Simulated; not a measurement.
## Two runs on GdO

System: GdO (F-43m, 2 atoms in the cell).
Method of run 1: Kohn-Sham DFT of a periodic cell, PBE, built-in PAW, spin-polarised.

The structure derives from an entry of the Crystallography Open Database. Text and figures count atoms from 1; the logs count them from 0 in places.

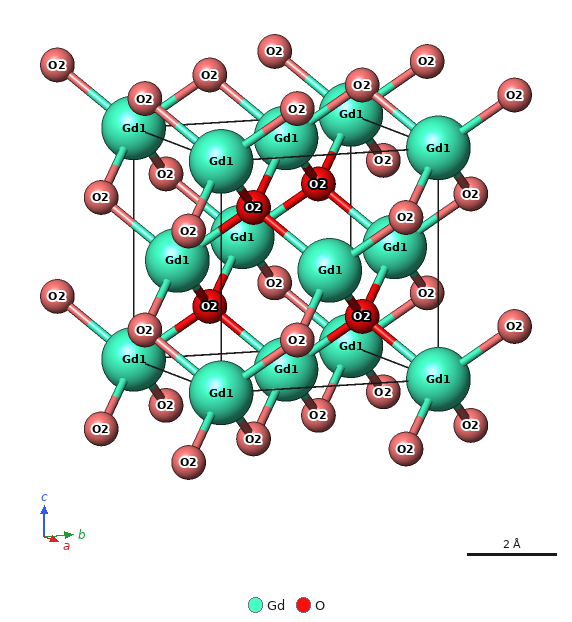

Figure 1. The input geometry (ball-and-stick view of the cell 4 times as large as that of the calculation, set on its symmetry axes, seen slightly off an axis; neighbours outside the cell are drawn fainter; atoms are numbered from 1 in the order of the input). An atom can appear more than once, as a periodic image. Near neighbours in the periodic cell (some may lie outside the picture): Gd has 4 O at 2.29 Å; O has 4 Gd at 2.29 Å.

The input, run 1:
```yaml
crystal:
  lattice:
    - [0.0, 2.6448824935, 2.6448824935]
    - [2.6448824935, 0.0, 2.6448824935]
    - [2.6448824935, 2.6448824935, 0.0]
  atoms:
    - { symbol: Gd, position: [0.0, 0.0, 0.0], spin: 7.0 }
    - { symbol: O, position: [0.75, 0.75, 0.75] }
hamiltonian:
  xc: pbe
  pseudopotentials: { kind: paw }
magnetization:
  spin_polarized: true
kpoints:
  mp_grid: { grid: [9, 9, 9] }
scf:
  occupations: { method: fermi_dirac, width: 0.05 }
output:
  forces: true
  stress: true
  eigenvalues: true
```

Launched with:
```bash
dft run input.yaml --threads 2 --pin off --max-ram 5632MiB --backend cpu --events-out ev --progress --plain --runs-dir out
```

Hardware: 2 threads of Arm Neoverse V2, 24 GiB of memory available, shared host.

Output, shortened to warnings, some set-up lines, iterations and results (run 1):
```
Basis set: ecut = 420 eV, 725 PW (Γ), exchange–correlation on 54×54×54 points (8 copies of the dense FFT grid, shifted against one another)
Symmetry: 24 space group operations
k-points: 35 of 729 (time reversal used)
Initial density: superposition of atomic densities (chi_scale 0.1, normalization cell, long waves kept (reshape's long-wave potential 0.00 eV rms))
[...]
SCF iter   1: F=—  HF=-9903.005185 eV  |F-HF|=—  |Δ(HF+E_count)|=         —  Δρ=5.30e-2 (↑5.30e-2 ↓3.89e-2)  dr2=2.91e0  dr2_m=5.80e-2  M=6.805 μB ∫|m|=6.927 μB  β_m=0.30  …
SCF iter   2: F=—  HF=-9902.529013 eV  |F-HF|=—  |Δ(HF+E_count)|=   4.76e-1  Δρ=2.36e-2 (↑2.36e-2 ↓1.77e-2)  dr2=6.07e-1  dr2_m=2.91e-2  M=6.855 μB ∫|m|=6.955 μB  β_m=0.38  …
SCF iter   3: F=—  HF=-9902.449313 eV  |F-HF|=—  |Δ(HF+E_count)|=   7.97e-2  Δρ=1.11e-2 (↑1.11e-2 ↓1.07e-2)  dr2=1.92e-1  dr2_m=9.66e-3  M=6.874 μB ∫|m|=6.972 μB  β_m=0.69  …
SCF iter   4: F=—  HF=-9902.427955 eV  |F-HF|=—  |Δ(HF+E_count)|=   2.14e-2  Δρ=6.23e-3 (↑3.65e-3 ↓6.23e-3)  dr2=2.55e-2  dr2_m=1.40e-3  M=6.941 μB ∫|m|=7.043 μB  β_m=0.85  …
SCF iter   5: F=—  HF=-9902.459463 eV  |F-HF|=—  |Δ(HF+E_count)|=   3.15e-2  Δρ=4.43e-3 (↑2.89e-3 ↓4.43e-3)  dr2=8.64e-3  dr2_m=2.93e-3  M=7.006 μB ∫|m|=7.105 μB  β_m=0.92  …
[... 6 lines ...]
SCF iter  12: F=—  HF=-9902.504793 eV  |F-HF|=—  |Δ(HF+E_count)|=   1.24e-5  Δρ=7.94e-5 (↑6.51e-5 ↓7.94e-5)  dr2=1.05e-6  dr2_m=1.53e-6  M=7.536 μB ∫|m|=7.572 μB  β_m=0.91  …
SCF iter  13: F=—  HF=-9902.504807 eV  |F-HF|=—  |Δ(HF+E_count)|=   1.40e-5  Δρ=2.09e-5 (↑1.95e-5 ↓2.09e-5)  dr2=8.21e-8  dr2_m=1.15e-7  M=7.541 μB ∫|m|=7.576 μB  β_m=0.93  …
SCF iter  14: F=—  HF=-9902.504808 eV  |F-HF|=—  |Δ(HF+E_count)|=   9.31e-7  Δρ=4.21e-6 (↑2.35e-6 ↓4.21e-6)  dr2=1.45e-8  dr2_m=1.26e-9  M=7.540 μB ∫|m|=7.575 μB  β_m=0.97  …
SCF iter  15: F=-9902.504808 eV  HF=-9902.504808 eV  |F-HF|=5.09e-9  |Δ(HF+E_count)|=   4.36e-9  Δρ=2.26e-6 (↑1.57e-6 ↓2.26e-6)  dr2=8.24e-10  dr2_m=1.13e-9  M=7.540 μB …
SCF 1 converged in 15 iterations: F = -9902.504808 eV  dr2 = 8.24e-10
SCF converged after 15 iterations
Magnetization: 7.5402 μB (15.7701 up, 8.2299 down)
Absolute magnetization: 7.5754 μB (∫|ρ↑−ρ↓|, with the PAW one-centre terms)
Spin contamination: 0.0225 ħ² per cell (⟨S²⟩ above its minimum at these occupations)
Per-site moments (μB) at R_I (Å): [(6.804580943510393, 0.9448458646257387), (-0.00662457761555727, 0.9448458646257387)]
Free energy (F): -9902.504808 eV
Harris-Foulkes:  -9902.504808 eV  (|F-HF|=5.09e-9)
Internal energy: -9902.489358 eV  (E = F + TS)
E sigma→0 (E₀):  -9902.497083 eV
Entropy (-TS):   -0.015450 eV (-7.725 meV/atom)
Fermi energy:    13.477217 eV
--- Per-component energies (eV) ---
  E_band       = -0.330630
  E_kinetic    = 580.338617
  E_local      = -2415.918726  (includes V_loc(G=0)·N_el)
  E_nonlocal   = 339.669947
  E_hartree    = 992.913377
  E_xc         = -308.374458
  E_vxc        = -348.846918  (∫ρ·V_xc dr)
  E_paw        = -6608.815539  (= ΣΔE_a)
  E_vpaw       = -141.403364  (= ΣTr[D̂ρ^β])
  E_aug_tail   = 0.002418  (compensation charges beyond the density's cutoff)
  E_ewald      = -2482.304992
  E_smearing   = -0.015450  (= −TS)
  E_closure    = -0.000000  (closes the sum)
  Σ components = -9902.504808   (vs F -9902.504808, Δ=0.00e0)
--- Forces (eV/Å), atoms counted from 1 ---
  atom   1  Gd    -0.00000000     0.00000000    -0.00000000
  atom   2  O      0.00000000    -0.00000000     0.00000000
  max |Σ_I F_I| component: 9.25e-17 eV/Å
--- Stress (GPa, compression-positive) ---
        5.835447       0.000000      -0.000000
       -0.000000       5.835447       0.000000
       -0.000000      -0.000000       5.835447
  P = ⅓ Tr σ = 5.8354 GPa (58.354 kbar)
```

The input of run 2 differs as follows (lines with − go, lines with + come):
```diff
-    - [0.0, 2.6448824935, 2.6448824935]
-    - [2.6448824935, 0.0, 2.6448824935]
-    - [2.6448824935, 2.6448824935, 0.0]
+    - [0.0, 2.6635090403, 2.6635090403]
+    - [2.6635090403, 0.0, 2.6635090403]
+    - [2.6635090403, 2.6635090403, 0.0]
```

Predict how the results change.

With the same functional and potentials, run 2 lies 11.3 meV per atom lower. The pressure goes from 5.84 to 3.45 GPa. The volume per atom goes from 18.50 to 18.90 Å³. The cell is scaled evenly with the atoms at fixed fractional positions, so −ΔP/Δ ln V estimates the bulk modulus midway between the two volumes: about 110 GPa. The SCF takes 17 iterations against 15.

Output, shortened to warnings, some set-up lines, iterations and results (run 2):
```
Basis set: ecut = 420 eV, 725 PW (Γ), exchange–correlation on 54×54×54 points (8 copies of the dense FFT grid, shifted against one another)
Symmetry: 24 space group operations
k-points: 35 of 729 (time reversal used)
Initial density: superposition of atomic densities (chi_scale 0.1, normalization cell, long waves kept (reshape's long-wave potential 0.00 eV rms))
[...]
SCF iter   1: F=—  HF=-9903.054896 eV  |F-HF|=—  |Δ(HF+E_count)|=         —  Δρ=5.36e-2 (↑5.36e-2 ↓3.96e-2)  dr2=3.07e0  dr2_m=5.68e-2  M=6.807 μB ∫|m|=6.930 μB  β_m=0.30  …
SCF iter   2: F=—  HF=-9902.551343 eV  |F-HF|=—  |Δ(HF+E_count)|=   5.04e-1  Δρ=2.35e-2 (↑2.35e-2 ↓1.74e-2)  dr2=6.17e-1  dr2_m=2.88e-2  M=6.855 μB ∫|m|=6.957 μB  β_m=0.38  …
SCF iter   3: F=—  HF=-9902.470489 eV  |F-HF|=—  |Δ(HF+E_count)|=   8.09e-2  Δρ=1.11e-2 (↑1.11e-2 ↓1.06e-2)  dr2=1.97e-1  dr2_m=9.70e-3  M=6.872 μB ∫|m|=6.971 μB  β_m=0.69  …
SCF iter   4: F=—  HF=-9902.447365 eV  |F-HF|=—  |Δ(HF+E_count)|=   2.31e-2  Δρ=6.31e-3 (↑3.56e-3 ↓6.31e-3)  dr2=2.59e-2  dr2_m=1.59e-3  M=6.941 μB ∫|m|=7.044 μB  β_m=0.85  …
SCF iter   5: F=—  HF=-9902.480273 eV  |F-HF|=—  |Δ(HF+E_count)|=   3.29e-2  Δρ=4.57e-3 (↑2.98e-3 ↓4.57e-3)  dr2=9.11e-3  dr2_m=3.24e-3  M=7.013 μB ∫|m|=7.112 μB  β_m=0.92  …
[... 8 lines ...]
SCF iter  14: F=—  HF=-9902.527466 eV  |F-HF|=—  |Δ(HF+E_count)|=   2.14e-6  Δρ=5.60e-5 (↑2.95e-5 ↓5.60e-5)  dr2=1.01e-6  dr2_m=4.65e-7  M=7.546 μB ∫|m|=7.579 μB  β_m=0.56  …
SCF iter  15: F=—  HF=-9902.527469 eV  |F-HF|=—  |Δ(HF+E_count)|=   2.12e-6  Δρ=1.64e-5 (↑1.02e-5 ↓1.64e-5)  dr2=2.81e-7  dr2_m=2.64e-8  M=7.543 μB ∫|m|=7.577 μB  β_m=0.79  …
SCF iter  16: F=—  HF=-9902.527469 eV  |F-HF|=—  |Δ(HF+E_count)|=   6.01e-7  Δρ=5.51e-6 (↑3.85e-6 ↓5.51e-6)  dr2=2.22e-8  dr2_m=2.84e-9  M=7.544 μB ∫|m|=7.577 μB  β_m=0.90  …
SCF iter  17: F=-9902.527469 eV  HF=-9902.527469 eV  |F-HF|=2.12e-9  |Δ(HF+E_count)|=   4.54e-8  Δρ=3.08e-6 (↑9.35e-7 ↓3.08e-6)  dr2=3.85e-9  dr2_m=7.54e-10  M=7.544 μB …
SCF 1 converged in 17 iterations: F = -9902.527469 eV  dr2 = 3.85e-9
the search or the solves at the SCF's close seem to have found levels that the self-consistency loop had missed (the run counts 1). By its estimate they hold under 1e-12 electrons; where the run keeps them, the occupations were computed again with them
SCF converged after 17 iterations
Magnetization: 7.5439 μB (15.7719 up, 8.2281 down)
Absolute magnetization: 7.5774 μB (∫|ρ↑−ρ↓|, with the PAW one-centre terms)
Spin contamination: 0.0212 ħ² per cell (⟨S²⟩ above its minimum at these occupations)
Per-site moments (μB) at R_I (Å): [(6.812981248569494, 0.9514999279950903), (-0.006076844600962063, 0.9514999279950903)]
Free energy (F): -9902.527469 eV
Harris-Foulkes:  -9902.527469 eV  (|F-HF|=2.12e-9)
Internal energy: -9902.511612 eV  (E = F + TS)
E sigma→0 (E₀):  -9902.519541 eV
Entropy (-TS):   -0.015857 eV (-7.929 meV/atom)
Fermi energy:    13.131516 eV
--- Per-component energies (eV) ---
  E_band       = -8.037565
  E_kinetic    = 579.172058
  E_local      = -2442.218659  (includes V_loc(G=0)·N_el)
  E_nonlocal   = 339.881618
  E_hartree    = 1002.449216
  E_xc         = -307.998615
  E_vxc        = -348.341064  (∫ρ·V_xc dr)
  E_paw        = -6608.853997  (= ΣΔE_a)
  E_vpaw       = -141.434212  (= ΣTr[D̂ρ^β])
  E_aug_tail   = 0.002415  (compensation charges beyond the density's cutoff)
  E_ewald      = -2464.945648
  E_smearing   = -0.015857  (= −TS)
  E_closure    = 0.000000  (closes the sum)
  Σ components = -9902.527469   (vs F -9902.527469, Δ=0.00e0)
--- Forces (eV/Å), atoms counted from 1 ---
  atom   1  Gd    -0.00000000     0.00000000     0.00000000
  atom   2  O      0.00000000    -0.00000000    -0.00000000
  max |Σ_I F_I| component: 1.30e-16 eV/Å
--- Stress (GPa, compression-positive) ---
        3.452222       0.000000      -0.000000
        0.000000       3.452222       0.000000
       -0.000000       0.000000       3.452222
  P = ⅓ Tr σ = 3.4522 GPa (34.522 kbar)
```

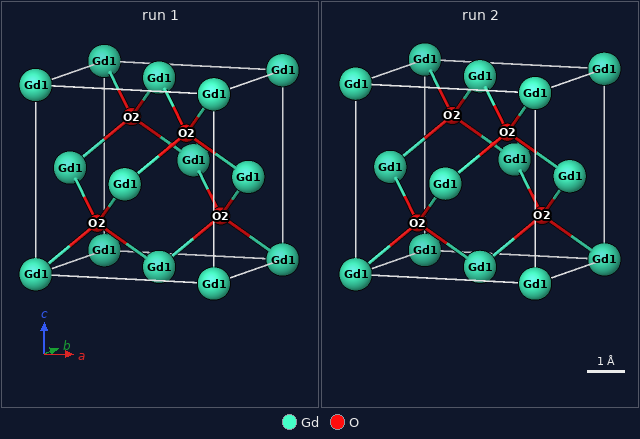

Figure 2. The two input geometries at one scale (ball-and-stick view of the cell 4 times as large as that of the calculation, set on its symmetry axes, seen slightly off an axis). The atoms keep their places relative to the cell (all moves are under 0.005 Å). The volume changes by +2.1 %, with a = b = c 5.290 → 5.327 Å (+0.7 %). Among the contacts that change: Gd1–O2 2.291 → 2.307 Å.

The two runs side by side:

| quantity | run 1 | run 2 |
| --- | --- | --- |
| outcome | converged | converged |
| free energy per atom (eV) | −4951.2524 | −4951.2637 |
| energy per atom, smearing taken to zero (eV) | −4951.2485 | −4951.2598 |
| gap on the mesh (eV) | 0.00 | 0.00 |
| net moment of the cell (μB) | 7.54 | 7.54 |
| absolute moment of the cell (μB) | 7.58 | 7.58 |
| pressure (GPa) | 5.84 | 3.45 |
| volume per atom (Å³) | 18.50 | 18.90 |
| largest force (eV/Å) | 0.000 | 0.000 |
| SCF iterations | 15 | 17 |
| irreducible k-points | 35 | 35 |
| plane waves at Γ | 725 | 725 |
| wall time (shared host) | 4.6 s | 5.5 s |

For run 1: The cell is under a pressure of 5.8 GPa at this level, so it is not at its equilibrium volume.
